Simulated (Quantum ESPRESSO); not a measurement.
# Near-edge structure at the O K edge of HfPbO3 (Pm-3m), part 3 of 4

What does one-electron theory with a core hole give for the O K edge of HfPbO3 (Pm-3m)?

Quantum ESPRESSO 7.5; X-ray absorption near-edge structure, plane-wave PAW LDA, one-electron final states by a Lanczos continued fraction.

So far. Step 8 (Spectrum with FCH, O atom 3): Main maxima below 24 eV (height): 1.8 eV (1.61), 9.1 eV (2.70), 15.8 eV (1.37) and 21.9 eV (0.40).  Step 8 (Spectrum with FCH, O atom 3): The hole costs E(hole) − E(ground) = 522.00 eV, and the lowest empty level of the hole cell lies at 11.51 eV, which puts the zero at 533.51 eV. One term is added: -8.83 eV, since the hole is spin-paired here and a spin-polarised one costs that much less in the free atom (computed apart). The photon energy is then 524.68 eV.

### Step 9. Another broadening

The final state's lifetime shortens with energy, so measured features broaden above the edge; the saved Lanczos coefficients are redrawn with a width that grows.

xspectra_plot.in

```
&input_xspectra
   calculation='xanes_dipole', edge='K'
   prefix='x', outdir='tmp', xiabs=3, xe0=10.4788
   xonly_plot=.true., x_save_file='xanes.sav'
   xniter=3000, xcheck_conv=20, xerror=0.005
   xcoordcrys=.false., xepsilon(1)=1, xepsilon(2)=0, xepsilon(3)=0
/
&plot
   xnepoint=413, xemin=-10, xemax=45, terminator=.true., cut_occ_states=.true.
   gamma_mode='variable', gamma_energy(1)=4, gamma_energy(2)=25, gamma_value(1)=0.3, gamma_value(2)=2.5
/
&pseudos
   filecore='../O.wfc'
/
&cut_occ
   cut_desmooth=0.1, cut_stepl=0.05, cut_stepu=0.05, cut_ierror=1e-5
/
6 6 6 0 0 0
```

Run with:

```bash
$ OMP_NUM_THREADS=1 xspectra.x -in xspectra_plot.in > xspectra_plot.out
```

The log of the run:

```text
     [... banner and references ...]
Reading input_file
     -------------------------------------------------------------------------

     calculation: xanes_dipole

     xonly_plot: TRUE
        => only the spectrum plot

     main plot parameters:
        cut_occ_states: TRUE
        gamma_mode:  variable
        -> first, constant up to point ( 4.00, 0.30) [eV]
        -> then, linear up to point (25.00, 2.50) [eV]
        -> finally, constant up to xemax
        xemin [eV]: -10.00
        xemax [eV]:  45.00
        xnepoint:  413
[...]
xemin [eV]: -10.00
        xemax [eV]:  45.00
        xnepoint:  413
        energy-dependent broadening parameter:
         -> first, constant up to point ( 4.00, 0.30) [eV]
         -> then, linear up to point (25.00, 2.50) [eV]
         -> finally, constant up to xemax
        Core level energy [eV]:  -543.1
         (from electron binding energy of neutral atoms in X-ray data booklet)

     Cross-section successfully written in xanes.dat

     -------------------------------------------------------------------------
                                END JOB XSpectra
     -------------------------------------------------------------------------
[key lines of the parts left out:]
Fermi level [eV]:   9.4457
```

The job ended after 5.7 s (1 MPI rank of Intel Xeon Platinum 8375C at 2.90GHz (Ice Lake), shared host; peak memory 0.05 GiB).

With a Lorentzian half width 0.3 eV up to 4 eV, rising linearly to 2.5 eV at 25 eV (counted from xe0, 1.0 eV below the zero used here), the maxima are 1.8 eV (1.84), 3.5 eV (0.97), 9.1 eV (1.89) and 16.1 eV (0.96).

### Step 10. Supercell with XCH, O atom 3

The holes are 5.9 Å apart. The excited electron is kept in the cell, where it fills the lowest empty states and screens the hole.

Changed against the first core-hole run: core hole to XCH.

scf.in

```
&control
   calculation='scf', prefix='x', pseudo_dir='../pp', outdir='tmp', tprnfor=.true.
/
&system
   ibrav=0, nat=10, ntyp=4, nbnd=55
   ecutwfc=50, ecutrho=360
   occupations='smearing', smearing='gaussian', degauss=0.003
/
&electrons
   conv_thr=1.0e-07, electron_maxstep=120
   mixing_beta=0.5
/
ATOMIC_SPECIES
Pb 1.0 Pb.lda-dn-kjpaw.UPF
Hf 1.0 Hf.lda-spn-kjpaw.UPF
O0 1.0 O.lda-n-kjpaw-1sch.UPF
O 1.0 O.lda-n-kjpaw.UPF
CELL_PARAMETERS angstrom
  4.15548100 0.00000000 4.15548100
  0.00000000 4.15548100 4.15548100
  -4.15548100 0.00000000 4.15548100
ATOMIC_POSITIONS crystal
Pb   0.00000000 0.00000000 0.00000000
Pb   0.50000000 0.00000000 0.50000000
Hf   0.25000000 0.50000000 0.75000000
Hf   0.75000000 0.50000000 0.25000000
O0   0.00000000 0.50000000 0.50000000
O    0.50000000 0.50000000 0.00000000
O    0.50000000 0.00000000 0.00000000
O    0.00000000 0.00000000 0.50000000
O    0.00000000 0.50000000 0.00000000
O    0.50000000 0.50000000 0.50000000
K_POINTS automatic
4 4 4 0 0 0
```

Run with:

```bash
$ OMP_NUM_THREADS=1 mpirun --oversubscribe --bind-to none -np 4 pw.x -nk 4 -in scf.in > scf.out
```

The log of the run:

```text
     [... banner and references ...]
[banner, memory and clock lines left out]
using ibrav=0 with symmetry is DISCOURAGED, use correct ibrav instead

     G-vector sticks info

     bravais-lattice index     =            0
     lattice parameter (alat)  =      11.1054  a.u.
     unit-cell volume          =     968.4796 (a.u.)^3
     number of atoms/cell      =           10
     number of atomic types    =            4
     number of electrons       =        89.00
     number of Kohn-Sham states=           55
     kinetic-energy cutoff     =      50.0000  Ry
     charge density cutoff     =     360.0000  Ry
     scf convergence threshold =      1.0E-07
     mixing beta               =       0.5000
     number of iterations used =            8  plain     mixing
     Exchange-correlation= SLA  PZ   NOGX NOGC
                           (   1   1   0   0   0   0   0)

     celldm(1)=  11.105425  celldm(2)=   0.000000  celldm(3)=   0.000000
     celldm(4)=   0.000000  celldm(5)=   0.000000  celldm(6)=   0.000000

     crystal axes: (cart. coord. in units of alat)
               a(1) = (   0.707107   0.000000   0.707107 )
               a(2) = (   0.000000   0.707107   0.707107 )
               a(3) = (  -0.707107   0.000000   0.707107 )

     reciprocal axes: (cart. coord. in units 2 pi/alat)
               b(1) = (  0.707107 -0.707107  0.707107 )
               b(2) = (  0.000000  1.414214 -0.000000 )
               b(3) = ( -0.707107 -0.707107  0.707107 )

     PseudoPot. #1 for Pb:     Pseudo is Projector augmented-wave + core cor, Zval = 14.0

     PseudoPot. #2 for Hf:     Pseudo is Projector augmented-wave + core cor, Zval = 12.0

[...]
ethr =  1.91E-10,  avg # of iterations =  1.4

     End of self-consistent calculation

          k = 0.0000 0.0000 0.0000 (  5817 PWs)   bands (ev):

   -51.0330 -51.0310 -20.0707 -19.9048 -19.8409 -19.8409 -19.7263 -19.7263
   -10.9816  -7.3256  -6.7836  -6.4622  -6.3134  -6.3134  -5.7839  -5.7781
    -5.7753  -5.7753  -5.7412  -5.7305  -5.6671  -5.5212  -5.3491  -5.3491
     2.0607   2.9053   2.9053   3.2567   3.5943   4.7632   4.9109   5.3222
     5.7071   5.7071   6.3260   7.2443   7.2443   7.6660   8.2159   8.5554
     8.5554   8.9694   8.9694   9.2531  13.0283  13.0283  13.1726  14.5331
    14.5331  15.1173  15.6454  15.6454  15.8293  16.6276  16.6277

     [... bands of 12 further k-points ...]

     the Fermi energy is    12.3928 ev

!    total energy              =   -3308.90143245 Ry
     total all-electron energy =   -144620.921613 Ry
     estimated scf accuracy    <       0.00000006 Ry
     smearing contrib. (-TS)   =      -0.00020566 Ry
     internal energy E=F+TS    =   -3308.90122678 Ry

     The total energy is F=E-TS. E is the sum of the following terms:
     one-electron contribution =    -131.50537367 Ry
     hartree contribution      =     132.22843956 Ry
     xc contribution           =    -192.75541772 Ry
     ewald contribution        =    -518.51702397 Ry
     one-center paw contrib.   =   -2598.35185098 Ry

     convergence has been achieved in  12 iterations

     Forces acting on atoms (cartesian axes, Ry/au):

     atom    1 type  1   force =    -0.00000000    0.00000000    0.00000000
     atom    2 type  1   force =     0.00000000   -0.00000000    0.00000000
     atom    3 type  2   force =     0.00000000   -0.00000000    0.10280192
[...]
atom    9 type  4   force =     0.00000000    0.00000000    0.00000000
     atom   10 type  4   force =     0.00000000   -0.00000000    0.00000000

     Total force =     0.145384     Total SCF correction =     0.000025

     XML data file, charge density, pseudopotentials, collected wavefunctions
```

It took 32 s on 4 MPI ranks; peak memory 0.25 GiB; 2.1 min of CPU time.

Energy with the hole: -1967667.879 eV, cores included.

### Step 11. Excitation energy, O atom 3

With the excited electron kept in the cell the system stays neutral, and the energy difference is an excitation energy by itself. In a small cell that electron takes up a good share of the lowest empty band, or all of one, which shifts the value from the true onset.

The total-energy difference is 534.22 eV. With the free-atom term of -8.83 eV for this edge, the photon energy is 525.39 eV.

### Step 12. The atom with a core hole

The transition-state run needs a data set with half a core electron removed.

O.lda-n-kjpaw-1shch.ld1.in

```
&input
   title='O', zed=8., rel=1, iswitch=3, dft='PZ',
   config='1s1.5 2s2 2p4.5'
/
&inputp
   file_pseudopw='O.lda-n-kjpaw-1shch.UPF', author='',
   lpaw=.true.,
   pseudotype=3,
   lloc=-1,
   rcloc=1.1,
   which_augfun='PSQ',
   rmatch_augfun_nc=.true.,
   nlcc=.true.,
   new_core_ps=.true.,
   rcore=0.7,
   tm=.true.,
   zval=6.5,
   lgipaw_reconstruction=.true., use_paw_as_gipaw=.true.
/
4
2S  1  0  2.00  0.00  1.00  1.30  0.0
2S  1  0  0.00  1.00  1.00  1.30  0.0
2P  2  1  4.50  0.00  0.90  1.35  0.0
2P  2  1  0.00  0.05  0.90  1.35  0.0
```

Run with:

```bash
$ ld1.x < O.lda-n-kjpaw-1shch.ld1.in > O.lda-n-kjpaw-1shch.ld1.out
```

The log of the run:

```text
     [... banner and references ...]
PAW data will be used for GIPAW calculation
     --------------------------- All-electron run ----------------------------

     O
     scalar relativistic calculation

     atomic number is  8.00
     dft =PZ   lsd =0 sic =0 latt =0  beta=0.20 tr2=1.0E-14
     Exchange-correlation= PZ
                           (   1   1   0   0   0   0   0)
     mesh =1095 r(mesh) =  99.04343 a.u. xmin = -7.00 dx = 0.01250
     1 Ry =  13.60569312 eV, c = 137.03599908

     n l     nl                  e(Ry)          e(Ha)          e(eV)
[...]
2 1     2P   1( 4.50)       -0.76947       -0.76948        0.00001

     eps = 2.4E-17  iter =  4

     Etot =    -130.075694 Ry,     -65.037847 Ha,   -1769.769971 eV
     Etotps =   -44.927355 Ry,     -22.463677 Ha,    -611.267805 eV

     Ekin =      40.340910 Ry,      20.170455 Ha,     548.866042 eV
     Encl =    -105.243412 Ry,     -52.621706 Ha,   -1431.909565 eV
     Ehrt =      34.026261 Ry,      17.013130 Ha,     462.950861 eV
     Ecxc =     -14.051114 Ry,      -7.025557 Ha,    -191.175143 eV
     (Ecc =      -0.129215 Ry,      -0.064608 Ha,      -1.758062 eV)

     ---------------------- End of pseudopotential test ----------------------
```

Run time: 0.75 s. Hardware: 1 MPI rank; peak memory 0.13 GiB.

### Step 13. Supercell with HCH, O atom 3

The holes are 5.9 Å apart. Half a hole is Slater's transition state, a compromise that weakens the attraction.

Changed against the first core-hole run: core hole from full to half.

scf.in, as its differences from that of step 10:

```diff
@@ -4,5 +4,6 @@
 &system
-   ibrav=0, nat=10, ntyp=4, nbnd=55
+   ibrav=0, nat=10, ntyp=4, nbnd=48
    ecutwfc=50, ecutrho=360
-   occupations='smearing', smearing='gaussian', degauss=0.003
+   occupations='fixed'
+   tot_charge=0.5
 /
@@ -15,3 +16,3 @@
 Hf 1.0 Hf.lda-spn-kjpaw.UPF
-O0 1.0 O.lda-n-kjpaw-1sch.UPF
+O0 1.0 O.lda-n-kjpaw-1shch.UPF
 O 1.0 O.lda-n-kjpaw.UPF
```

Run with:

```bash
$ OMP_NUM_THREADS=1 mpirun --oversubscribe --bind-to none -np 4 pw.x -nk 4 -in scf.in > scf.out
```

The log of the run:

```text
     [... banner and references ...]
[banner, memory and clock lines left out]
using ibrav=0 with symmetry is DISCOURAGED, use correct ibrav instead

     G-vector sticks info

     bravais-lattice index     =            0
     lattice parameter (alat)  =      11.1054  a.u.
     unit-cell volume          =     968.4796 (a.u.)^3
     number of atoms/cell      =           10
     number of atomic types    =            4
     number of electrons       =        88.00
     number of Kohn-Sham states=           48
     kinetic-energy cutoff     =      50.0000  Ry
     charge density cutoff     =     360.0000  Ry
     scf convergence threshold =      1.0E-07
     mixing beta               =       0.5000
     number of iterations used =            8  plain     mixing
     Exchange-correlation= SLA  PZ   NOGX NOGC
                           (   1   1   0   0   0   0   0)

     celldm(1)=  11.105425  celldm(2)=   0.000000  celldm(3)=   0.000000
     celldm(4)=   0.000000  celldm(5)=   0.000000  celldm(6)=   0.000000

     crystal axes: (cart. coord. in units of alat)
               a(1) = (   0.707107   0.000000   0.707107 )
               a(2) = (   0.000000   0.707107   0.707107 )
               a(3) = (  -0.707107   0.000000   0.707107 )

     reciprocal axes: (cart. coord. in units 2 pi/alat)
               b(1) = (  0.707107 -0.707107  0.707107 )
               b(2) = (  0.000000  1.414214 -0.000000 )
               b(3) = ( -0.707107 -0.707107  0.707107 )

     PseudoPot. #1 for Pb:     Pseudo is Projector augmented-wave + core cor, Zval = 14.0

     PseudoPot. #2 for Hf:     Pseudo is Projector augmented-wave + core cor, Zval = 12.0

     ../pp/O.lda-n-kjpaw-1shch.UPF
[...]
total energy              =   -3303.55199847 Ry
     estimated scf accuracy    <       0.00000016 Ry

     iteration # 19     ecut=    50.00 Ry     beta= 0.50
     Davidson diagonalization with overlap
     ethr =  1.86E-10,  avg # of iterations =  5.5

     End of self-consistent calculation

          k = 0.0000 0.0000 0.0000 (  5817 PWs)   bands (ev):

   -50.6843 -50.6823 -19.6376 -19.5331 -19.5331 -19.5001 -19.4141 -19.4141
    -8.6361  -7.1954  -6.7897  -6.5761  -6.5142  -6.5142  -6.2410  -6.2019
    -6.2019  -6.1924  -6.1664  -6.1541  -6.0199  -5.7127  -5.4754  -5.4754
     3.0441   3.3155   4.0944   4.3258   4.3258   4.8141   5.1269   5.4807
     6.2645   6.2645   6.4956   7.7134   7.7134   8.1108   8.2964   8.6800
     8.6800   9.0809   9.0809   9.3238  13.3238  13.3238  13.3962  14.6967

     [... bands of 12 further k-points ...]

     highest occupied, lowest unoccupied level (ev):     9.3459   11.5442

!    total energy              =   -3303.55199851 Ry
     total all-electron energy =   -144641.577689 Ry
     estimated scf accuracy    <          1.3E-09 Ry

     The total energy is the sum of the following terms:
     one-electron contribution =    -126.46848956 Ry
     hartree contribution      =     128.94810281 Ry
     xc contribution           =    -191.32225789 Ry
     ewald contribution        =    -514.05489478 Ry
     one-center paw contrib.   =   -2600.65445909 Ry

     convergence has been achieved in  19 iterations

     Forces acting on atoms (cartesian axes, Ry/au):

     atom    1 type  1   force =     0.00000000   -0.00000000    0.00000000
     atom    2 type  1   force =     0.00000000   -0.00000000    0.00000000
     atom    3 type  2   force =    -0.00000000    0.00000000    0.05344750
[...]
atom    9 type  4   force =     0.00000000   -0.00000000   -0.00000000
     atom   10 type  4   force =     0.00000000   -0.00000000    0.00000000

     Total force =     0.075586     Total SCF correction =     0.000059

     XML data file, charge density, pseudopotentials, collected wavefunctions
```

Elapsed: 45 s, on 4 MPI ranks; peak memory 0.25 GiB; 3 min of CPU time.

Energy with the hole: -1967948.919 eV, cores included.

### Step 14. Spectrum with HCH, O atom 3

Changed against the first core-hole run: core hole from full to half.

xspectra.in

```
&input_xspectra
   calculation='xanes_dipole', edge='K'
   prefix='x', outdir='tmp', xiabs=3, xe0=10.4451
   xonly_plot=.false., x_save_file='xanes.sav'
   xniter=3000, xcheck_conv=20, xerror=0.005
   xcoordcrys=.false., xepsilon(1)=1, xepsilon(2)=0, xepsilon(3)=0
/
&plot
   xnepoint=413, xemin=-10, xemax=45, terminator=.true., cut_occ_states=.true.
   xgamma=0.4
/
&pseudos
   filecore='../O.wfc'
/
&cut_occ
   cut_desmooth=0.1, cut_stepl=0.05, cut_stepu=0.05, cut_ierror=1e-5
/
6 6 6 0 0 0
```

Run with:

```bash
$ OMP_NUM_THREADS=1 mpirun --oversubscribe --bind-to none -np 4 xspectra.x -nk 4 -in xspectra.in > xspectra.out
```

The log of the run:

```text
     [... banner and references ...]
Reading input_file

     calculation: xanes_dipole

     xepsilon  [cartesian coordinates]:   1.000000   0.000000   0.000000

     xonly_plot: FALSE
        => complete calculation: Lanczos + spectrum plot

     filecore (core-wavefunction file): ../O.wfc

     main plot parameters:
        cut_occ_states: TRUE
        gamma_mode:  constant
        -> using xgamma [eV]:  0.40
        xemin [eV]: -10.00
        xemax [eV]:  45.00
        xnepoint:  413
        xe0 [eV]:  10.445100 (energy zero read in input file)

[...]
Results of STEP 1 successfully written in x_save_file
     x_save_file name:
     ->  xanes.sav
     x_save_file version:  2

     ... End STEP 1 ...

     ... Begin STEP 2 ...

     The spectrum is calculated using the following parameters:
        xe0 [eV]:   10.4451
        the occupied states are elimintate from the spectrum
        xemin [eV]: -10.00
        xemax [eV]:  45.00
        xnepoint:  413
        constant broadening parameter [eV]:    0.400
        Core level energy [eV]:  -543.1
         (from electron binding energy of neutral atoms in X-ray data booklet)

     Cross-section successfully written in xanes.dat

     ... End STEP 2 ...

                                END JOB XSpectra
```

It took 3.5 min on 4 MPI ranks; peak memory 0.19 GiB; 14 min of CPU time.

| E (eV) | first run | this run |
| --- | --- | --- |
| -2.0 | 0.06 | 0.05 |
| -1.0 | 0.10 | 0.09 |
| 0.0 | 0.24 | 0.19 |
| 1.0 | 1.09 | 0.76 |
| 2.0 | 1.55 | 1.79 |
| 3.0 | 0.98 | 1.34 |
| 4.0 | 0.89 | 1.06 |
| 5.0 | 0.66 | 0.78 |
| 6.0 | 0.43 | 0.32 |
| 7.0 | 0.94 | 0.51 |
| 8.0 | 1.40 | 0.86 |
| 9.0 | 2.60 | 1.49 |
| 10.0 | 1.66 | 2.29 |
| 11.0 | 1.15 | 1.57 |
| 12.0 | 0.87 | 1.02 |
| 13.0 | 0.62 | 0.67 |
| 14.0 | 0.60 | 0.60 |
| 15.0 | 0.77 | 0.67 |
| 16.0 | 1.34 | 1.21 |
| 17.0 | 1.17 | 1.27 |
| 18.0 | 0.76 | 0.84 |
| 19.0 | 0.55 | 0.61 |
| 20.0 | 0.35 | 0.36 |
| 21.0 | 0.31 | 0.31 |
| 22.0 | 0.39 | 0.37 |
| 23.0 | 0.35 | 0.31 |
| 24.0 | 0.52 | 0.47 |
| 25.0 | 0.60 | 0.52 |
| 26.0 | 0.66 | 0.56 |
| 27.0 | 0.60 | 0.48 |
| 28.0 | 0.78 | 0.62 |
| 29.0 | 0.99 | 0.80 |
| 30.0 | 1.21 | 0.89 |
| 31.0 | 1.47 | 1.38 |
| 32.0 | 1.23 | 1.24 |

Against the first run the r.m.s. difference is 28 %. A shift of +0.6 eV leaves 14 %. The highest intensity below 16 eV goes from 9.1 eV (2.70) to 9.7 eV (2.34).

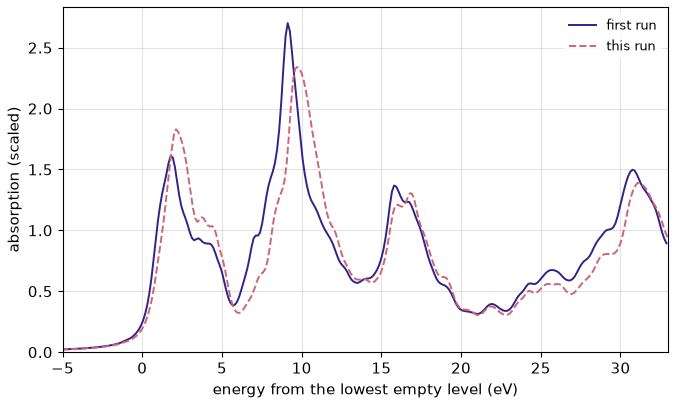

The effect of the change (core hole from full to half).

### Step 15. Reference energy of the cell

The cell changes for the next run, so it gets a reference energy of its own.

scf.in

```
&control
   calculation='scf', prefix='x', pseudo_dir='../pp', outdir='tmp', tprnfor=.true.
/
&system
   ibrav=0, nat=5, ntyp=3, nbnd=26
   ecutwfc=50, ecutrho=360
   occupations='fixed'
/
&electrons
   conv_thr=5.0e-08, electron_maxstep=120
   mixing_beta=0.5
/
ATOMIC_SPECIES
Pb 1.0 Pb.lda-dn-kjpaw.UPF
Hf 1.0 Hf.lda-spn-kjpaw.UPF
O 1.0 O.lda-n-kjpaw.UPF
CELL_PARAMETERS angstrom
  4.15548100 0.00000000 0.00000000
  0.00000000 4.15548100 0.00000000
  0.00000000 0.00000000 4.15548100
ATOMIC_POSITIONS crystal
Pb   0.00000000 0.00000000 0.00000000
Hf   0.50000000 0.50000000 0.50000000
O    0.50000000 0.50000000 0.00000000
O    0.50000000 0.00000000 0.50000000
O    0.00000000 0.50000000 0.50000000
K_POINTS automatic
4 4 4 0 0 0
```

Run with:

```bash
$ OMP_NUM_THREADS=1 mpirun --oversubscribe --bind-to none -np 4 pw.x -nk 4 -in scf.in > scf.out
```

The log of the run:

```text
     [... banner and references ...]
[banner, memory and clock lines left out]
using ibrav=0 with symmetry is DISCOURAGED, use correct ibrav instead

     G-vector sticks info

     bravais-lattice index     =            0
     lattice parameter (alat)  =       7.8527  a.u.
     unit-cell volume          =     484.2398 (a.u.)^3
     number of atoms/cell      =            5
     number of atomic types    =            3
     number of electrons       =        44.00
[...]
Forces acting on atoms (cartesian axes, Ry/au):

     atom    1 type  1   force =     0.00000000    0.00000000    0.00000000
     atom    2 type  2   force =     0.00000000    0.00000000    0.00000000
     atom    3 type  3   force =     0.00000000    0.00000000    0.00000000
     atom    4 type  3   force =     0.00000000    0.00000000    0.00000000
     atom    5 type  3   force =     0.00000000    0.00000000    0.00000000

     Total force =     0.000000     Total SCF correction =     0.000000

     XML data file, charge density, pseudopotentials, collected wavefunctions
[key lines of the parts left out:]
!    total energy              =   -1649.21034055 Ry
convergence has been achieved in  14 iterations
```

Elapsed: 9.5 s, on 4 MPI ranks; peak memory 0.14 GiB; 37 s of CPU time.

(Part 3 of 4 ends here.)

[Banner, clock and machine lines of the logs are left out without a mark of their own.]

[Logs are printed without paths, hosts, clocks, repeated set-up lines and the standing remarks that a program may print on its own settings, such as how far it seeks lower states.]

[Hosts, paths, dates, database ids (printed as entryN), source tags and the programs' standing remarks are cut or masked in the printed files.]

[Lists of maxima count a maximum above −3 eV only where it reaches 4 % of the highest in the window and stands out from its surroundings by 2 % of it (1.5 % where it reaches 55 %); shoulders and weaker maxima are passed over, and of the rest the first, up to two pre-edge ones and the few strongest are named.]
